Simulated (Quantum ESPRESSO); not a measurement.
# BP: the gap against the share of exact exchange

How does the gap of BP depend on the share of exact exchange in a hybrid functional?

Program: Quantum ESPRESSO 7.5. Level of theory: DFT PBE, scalar-relativistic, plane waves, PseudoDojo norm-conserving pseudopotentials, table sr-pbe-0.4.1-standard, in the first sound run; inputs show where later runs differ. Results are calculated unless marked as measured.

## Step 1: The structure

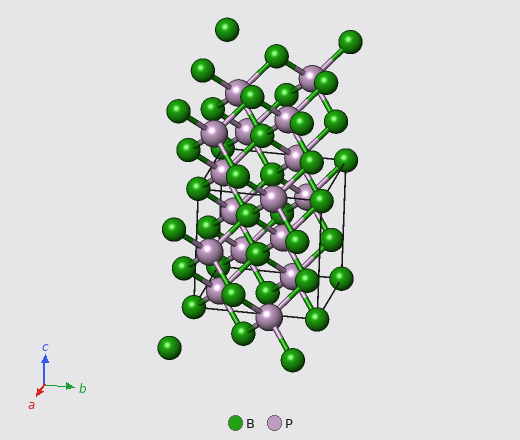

Start, viewed slightly off an axis; boron green, phosphorus pink. 2×1×2 cells are drawn. This picture shows the conventional cell, with its axes. Bonds to atoms that aren't drawn are left out. Some periodic images of atoms are drawn too.

## Step 2: Ground state

The semilocal ground state, on a finer mesh, as the point of departure.

Input file scf.in:

```
&control
   calculation = 'scf'
   prefix = 'x'
   outdir = './tmp'
   pseudo_dir = './pseudo'
   tprnfor = .true.
   tstress = .true.
/
&system
   ibrav = 0
   nat = 2
   ntyp = 2
   ecutwfc = 76.0
   occupations = 'fixed'
   nbnd = 6
/
&electrons
   conv_thr = 1.0d-12
   mixing_beta = 0.7
   electron_maxstep = 100
/
ATOMIC_SPECIES
 B      10.8100  B.upf
 P      30.9738  P.upf
CELL_PARAMETERS angstrom
     0.000000000    2.269000000    2.269000000
     2.269000000    0.000000000    2.269000000
     2.269000000    2.269000000    0.000000000
ATOMIC_POSITIONS crystal
 B      0.000000000   0.000000000   0.000000000
 P      0.750000000   0.750000000   0.750000000
K_POINTS automatic
 10 10 10 0 0 0
```

Run with:

```
OMP_NUM_THREADS=1 mpirun -n 8 pw.x -nk 8 -in scf.in > scf.out
```

Log:

```text
Program PWSCF v.7.5

     This program is part of the open-source Quantum ESPRESSO suite
     for quantum simulation of materials; please cite
         "P. Giannozzi et al., J. Phys.:Condens. Matter 21 395502 (2009);
         "P. Giannozzi et al., J. Phys.:Condens. Matter 29 465901 (2017);
         "P. Giannozzi et al., J. Chem. Phys. 152 154105 (2020);
     in publications or presentations arising from this work. More details at

     Message from routine setup:
     using ibrav=0 with symmetry is DISCOURAGED, use correct ibrav instead

     G-vector sticks info
     --------------------
     sticks:   dense  smooth     PW     G-vecs:    dense   smooth      PW
     Sum         769     769    241                14163    14163    2421

     Using Slab Decomposition

     bravais-lattice index     =            0
     lattice parameter (alat)  =       6.0638  a.u.
     unit-cell volume          =     157.6631 (a.u.)^3
     number of atoms/cell      =            2
     number of atomic types    =            2
     number of electrons       =         8.00
     number of Kohn-Sham states=            6
     kinetic-energy cutoff     =      76.0000  Ry
     charge density cutoff     =     304.0000  Ry
     scf convergence threshold =      1.0E-12
     mixing beta               =       0.7000
     number of iterations used =            8  plain     mixing
     Exchange-correlation= PBE
                           (   1   4   3   4   0   0   0)

     celldm(1)=   6.063849  celldm(2)=   0.000000  celldm(3)=   0.000000
     celldm(4)=   0.000000  celldm(5)=   0.000000  celldm(6)=   0.000000

     crystal axes: (cart. coord. in units of alat)
               a(1) = (   0.000000   0.707107   0.707107 )
               a(2) = (   0.707107   0.000000   0.707107 )
               a(3) = (   0.707107   0.707107   0.000000 )

     reciprocal axes: (cart. coord. in units 2 pi/alat)
               b(1) = ( -0.707107  0.707107  0.707107 )
               b(2) = (  0.707107 -0.707107  0.707107 )
               b(3) = (  0.707107  0.707107 -0.707107 )

     PseudoPot. # 1 for B  read from file:
     ./pseudo/B.upf
     Pseudo is Norm-conserving + core correction, Zval =  3.0
     Using radial grid of 1534 points,  4 beta functions with:
                l(1) =   0
                l(2) =   0
                l(3) =   1
                l(4) =   1

     PseudoPot. # 2 for P  read from file:
     ./pseudo/P.upf
     Pseudo is Norm-conserving + core correction, Zval =  5.0
     Using radial grid of 1298 points,  6 beta functions with:
                l(1) =   0
                l(2) =   0
                l(3) =   1
                l(4) =   1
                l(5) =   2
                l(6) =   2

     atomic species   valence    mass     pseudopotential
     B                 3.00    10.81000     B ( 1.00)
     P                 5.00    30.97380     P ( 1.00)

     24 Sym. Ops. (no inversion) found

   Cartesian axes

     site n.     atom                  positions (alat units)
         1        B      tau(   1) = (   0.0000000   0.0000000   0.0000000  )
         2        P      tau(   2) = (   1.0606602   1.0606602   1.0606602  )

     number of k points=    47
                       cart. coord. in units 2pi/alat
        k(    1) = (   0.0000000   0.0000000   0.0000000), wk =   0.0020000
        k(    2) = (   0.0707107   0.0707107  -0.0707107), wk =   0.0160000
        k(    3) = (   0.1414214   0.1414214  -0.1414214), wk =   0.0160000
        k(    4) = (   0.2121320   0.2121320  -0.2121320), wk =   0.0160000
        k(    5) = (   0.2828427   0.2828427  -0.2828427), wk =   0.0160000
        k(    6) = (  -0.3535534  -0.3535534   0.3535534), wk =   0.0080000
        k(    7) = (   0.1414214  -0.0000000   0.0000000), wk =   0.0120000
        k(    8) = (   0.2121320   0.0707107  -0.0707107), wk =   0.0480000
        k(    9) = (   0.2828427   0.1414214  -0.1414214), wk =   0.0480000
        k(   10) = (   0.3535534   0.2121320  -0.2121320), wk =   0.0480000
        k(   11) = (  -0.2828427  -0.4242641   0.4242641), wk =   0.0480000
        k(   12) = (  -0.2121320  -0.3535534   0.3535534), wk =   0.0480000
        k(   13) = (  -0.1414214  -0.2828427   0.2828427), wk =   0.0480000
        k(   14) = (  -0.0707107  -0.2121320   0.2121320), wk =   0.0480000
        k(   15) = (   0.0000000  -0.1414214   0.1414214), wk =   0.0240000
        k(   16) = (   0.2828427  -0.0000000   0.0000000), wk =   0.0120000
[...]
k(   40) = (   0.0000000  -0.2828427   0.4242641), wk =   0.0480000
        k(   41) = (  -0.1414214  -0.5656854   0.7071068), wk =   0.0480000
        k(   42) = (  -0.0707107  -0.4949747   0.6363961), wk =   0.0960000
        k(   43) = (  -0.0000000  -0.4242641   0.5656854), wk =   0.0480000
        k(   44) = (  -0.7071068   0.1414214   0.0000000), wk =   0.0240000
        k(   45) = (  -0.1414214  -0.4242641   0.7071068), wk =   0.0480000
        k(   46) = (  -0.0707107  -0.3535534   0.6363961), wk =   0.0480000
        k(   47) = (  -0.7071068   0.2828427   0.0000000), wk =   0.0240000

     Dense  grid:    14163 G-vectors     FFT dimensions: (  36,  36,  36)

     Initial potential from superposition of free atoms

     starting charge       7.9996, renormalised to       8.0000
     Starting wfcs are    8 randomized atomic wfcs

     per-process dynamical memory:    14.4 Mb

     Self-consistent Calculation

     iteration #  1     ecut=    76.00 Ry     beta= 0.70
     Davidson diagonalization with overlap
     ethr =  1.00E-02,  avg # of iterations =  4.3

     total energy              =     -19.76119043 Ry
     estimated scf accuracy    <       0.14502119 Ry

     iteration #  2     ecut=    76.00 Ry     beta= 0.70
     Davidson diagonalization with overlap
     ethr =  1.81E-03,  avg # of iterations =  2.0

     total energy              =     -19.79042460 Ry
     estimated scf accuracy    <       0.01930516 Ry

     iteration #  3     ecut=    76.00 Ry     beta= 0.70
     Davidson diagonalization with overlap
     ethr =  2.41E-04,  avg # of iterations =  2.1

     total energy              =     -19.79348934 Ry
     estimated scf accuracy    <       0.00047704 Ry

     iteration #  4     ecut=    76.00 Ry     beta= 0.70
     Davidson diagonalization with overlap
     ethr =  5.96E-06,  avg # of iterations =  6.2

     total energy              =     -19.79369529 Ry
     estimated scf accuracy    <       0.00015214 Ry

     iteration #  5     ecut=    76.00 Ry     beta= 0.70
     Davidson diagonalization with overlap
     ethr =  1.90E-06,  avg # of iterations =  2.3

     total energy              =     -19.79373485 Ry
     estimated scf accuracy    <       0.00000752 Ry

     iteration #  6     ecut=    76.00 Ry     beta= 0.70
     Davidson diagonalization with overlap
     ethr =  9.40E-08,  avg # of iterations =  1.9

     total energy              =     -19.79373648 Ry
     estimated scf accuracy    <       0.00000001 Ry

     iteration #  7     ecut=    76.00 Ry     beta= 0.70
     Davidson diagonalization with overlap
     ethr =  1.48E-10,  avg # of iterations =  6.0

     total energy              =     -19.79373657 Ry
     estimated scf accuracy    <          9.7E-09 Ry

     iteration #  8     ecut=    76.00 Ry     beta= 0.70
     Davidson diagonalization with overlap
     ethr =  1.21E-10,  avg # of iterations =  1.9

     total energy              =     -19.79373657 Ry
     estimated scf accuracy    <          2.8E-10 Ry

     iteration #  9     ecut=    76.00 Ry     beta= 0.70
     Davidson diagonalization with overlap
     ethr =  3.55E-12,  avg # of iterations =  4.3

     total energy              =     -19.79373657 Ry
     estimated scf accuracy    <          1.3E-10 Ry

     iteration # 10     ecut=    76.00 Ry     beta= 0.70
     Davidson diagonalization with overlap
     ethr =  1.61E-12,  avg # of iterations =  1.4

     total energy              =     -19.79373657 Ry
     estimated scf accuracy    <          9.0E-12 Ry

     iteration # 11     ecut=    76.00 Ry     beta= 0.70
     Davidson diagonalization with overlap
     ethr =  1.13E-13,  avg # of iterations =  3.4

     End of self-consistent calculation

          k = 0.0000 0.0000 0.0000 (  1807 PWs)   bands (ev):

    -6.2185   9.2400   9.2400   9.2400  12.6473  12.6473

          k = 0.0707 0.0707-0.0707 (  1783 PWs)   bands (ev):

    -6.0383   7.9406   8.9459   8.9459  13.0538  13.0547

          k = 0.1414 0.1414-0.1414 (  1781 PWs)   bands (ev):

    -5.5047   5.6004   8.3874   8.3874  13.2734  13.7711

          k = 0.2121 0.2121-0.2121 (  1775 PWs)   bands (ev):

    -4.6476   3.2411   7.8982   7.8982  13.1786  14.1000

          k = 0.2828 0.2828-0.2828 (  1763 PWs)   bands (ev):

    -3.5803   1.2206   7.5878   7.5878  13.0631  14.0321

          k =-0.3536-0.3536 0.3536 (  1772 PWs)   bands (ev):

    -2.8949   0.2106   7.4830   7.4830  13.0182  13.9575

          k = 0.1414-0.0000 0.0000 (  1780 PWs)   bands (ev):

    -5.9781   8.3984   8.3984   8.4516  12.2154  13.7523

          k = 0.2121 0.0707-0.0707 (  1775 PWs)   bands (ev):

    -5.5617   6.4064   7.7694   8.2337  12.3792  14.3631

          k = 0.2828 0.1414-0.1414 (  1769 PWs)   bands (ev):

    -4.8089   4.0822   7.3070   7.6585  12.8649  14.4853

          k = 0.3536 0.2121-0.2121 (  1770 PWs)   bands (ev):

    -3.7904   1.9463   7.0886   7.0908  13.0100  14.4286

          k =-0.2828-0.4243 0.4243 (  1760 PWs)   bands (ev):

    -2.8466   0.4763   6.6709   7.1343  13.0852  14.3689

          k =-0.2121-0.3536 0.3536 (  1767 PWs)   bands (ev):

    -3.0994   0.8371   6.4691   7.4190  13.2872  14.3984

          k =-0.1414-0.2828 0.2828 (  1771 PWs)   bands (ev):

    -4.1515   2.6230   6.5206   7.9009  13.5525  14.2013

          k =-0.0707-0.2121 0.2121 (  1777 PWs)   bands (ev):

    -5.0959   4.8530   6.8501   8.4907  13.7093  13.7555

          k = 0.0000-0.1414 0.1414 (  1771 PWs)   bands (ev):

    -5.7400   6.9754   7.5982   8.9724  13.1257  13.4634

          k = 0.2828-0.0000 0.0000 (  1784 PWs)   bands (ev):

    -5.2642   6.6311   7.0863   7.0863  11.4224  15.8271

          k = 0.3536 0.0707-0.0707 (  1764 PWs)   bands (ev):

[...]
k = 0.4243 0.1414-0.1414 (  1765 PWs)   bands (ev):

[...]
k =-0.2121-0.4950 0.4950 (  1768 PWs)   bands (ev):

[...]
k =-0.1414-0.4243 0.4243 (  1774 PWs)   bands (ev):

[...]
k =-0.0707-0.3536 0.3536 (  1768 PWs)   bands (ev):

[...]
k = 0.0000-0.2828 0.2828 (  1769 PWs)   bands (ev):

[...]
k = 0.4243 0.0000-0.0000 (  1744 PWs)   bands (ev):

[...]
k = 0.4950 0.0707-0.0707 (  1751 PWs)   bands (ev):

[...]
k =-0.1414-0.5657 0.5657 (  1764 PWs)   bands (ev):

[...]
k =-0.0707-0.4950 0.4950 (  1757 PWs)   bands (ev):

[...]
k =-0.0000-0.4243 0.4243 (  1778 PWs)   bands (ev):

[...]
k = 0.5657-0.0000 0.0000 (  1756 PWs)   bands (ev):

[...]
k =-0.0707-0.6364 0.6364 (  1748 PWs)   bands (ev):

[...]
k = 0.0000-0.5657 0.5657 (  1748 PWs)   bands (ev):

[...]
k =-0.7071 0.0000 0.0000 (  1756 PWs)   bands (ev):

[...]
k = 0.2828 0.1414 0.0000 (  1774 PWs)   bands (ev):

[...]
k = 0.3536 0.2121-0.0707 (  1770 PWs)   bands (ev):

[...]
k =-0.2828-0.4243 0.5657 (  1766 PWs)   bands (ev):

[...]
k =-0.2121-0.3536 0.4950 (  1764 PWs)   bands (ev):

[...]
k = 0.4243 0.1414-0.0000 (  1759 PWs)   bands (ev):

[...]
k =-0.2121-0.4950 0.6364 (  1760 PWs)   bands (ev):

[...]
k =-0.1414-0.4243 0.5657 (  1759 PWs)   bands (ev):

[...]
k =-0.0707-0.3536 0.4950 (  1763 PWs)   bands (ev):

[...]
k = 0.0000-0.2828 0.4243 (  1775 PWs)   bands (ev):

[...]
k =-0.1414-0.5657 0.7071 (  1758 PWs)   bands (ev):

[...]
k =-0.0707-0.4950 0.6364 (  1755 PWs)   bands (ev):

[...]
k =-0.0000-0.4243 0.5657 (  1757 PWs)   bands (ev):

    -1.4912   1.2820   2.9893   5.3617  12.5984  16.4628

          k =-0.7071 0.1414 0.0000 (  1750 PWs)   bands (ev):

    -1.2787   0.8103   4.5508   4.5923  11.6362  12.0546

          k =-0.1414-0.4243 0.7071 (  1751 PWs)   bands (ev):

    -1.9682   1.7485   3.5940   4.9455  13.8446  14.9371

          k =-0.0707-0.3536 0.6364 (  1762 PWs)   bands (ev):

    -1.4021   1.2585   3.3493   4.5743  14.1405  15.4426

          k =-0.7071 0.2828 0.0000 (  1760 PWs)   bands (ev):

    -1.1218   1.1202   3.7155   3.8837  13.8514  14.6551

     highest occupied, lowest unoccupied level (ev):     9.2400   10.4917

!    total energy              =     -19.79373657 Ry
     estimated scf accuracy    <          9.2E-13 Ry

     The total energy is the sum of the following terms:
     one-electron contribution =       6.57257204 Ry
     hartree contribution      =       1.26130023 Ry
     xc contribution           =      -6.64436929 Ry
     ewald contribution        =     -20.98323954 Ry

     convergence has been achieved in  11 iterations

     Forces acting on atoms (cartesian axes, Ry/au):

     atom    1 type  1   force =     0.00000000    0.00000000    0.00000000
     atom    2 type  2   force =     0.00000000   -0.00000000   -0.00000000

     Total force =     0.000000     Total SCF correction =     0.000000

     Computing stress (Cartesian axis) and pressure

          total   stress  (Ry/bohr**3)                   (kbar)     P=        9.85
   0.00006696   0.00000000   0.00000000            9.85        0.00        0.00
   0.00000000   0.00006696   0.00000000            0.00        9.85        0.00
   0.00000000   0.00000000   0.00006696            0.00        0.00        9.85

     Writing all to output data dir ./tmp/x.save/ :
     XML data file, charge density, pseudopotentials, collected wavefunctions

   JOB DONE.
```

The job ended after 2.7 s (8 MPI ranks of AMD EPYC 7B13 (Zen 3), shared host; peak memory 0.08 GiB).

This step gave:

```yaml
free_energy: -269.3075 eV
energy_per_atom: -134.6538 eV
volume_per_atom: 11.68 Å³
pressure: 0.985 GPa
gap_on_the_ground_state_mesh: 1.252 eV
```

At this level the gap is 1.25 eV on the k-mesh of the self-consistent run, which can miss the band edges.

[end of part 1 of 3]

[Launcher and loader lines and one remark on files are left out of these logs.]

[Logs are printed without paths, hosts, clocks, repeated set-up lines and the standing remarks that a program may print on its own settings, such as how far it seeks lower states.]

[Hosts, paths, dates, database ids (printed as entryN), source tags and the programs' standing remarks are cut or masked in the printed files.]
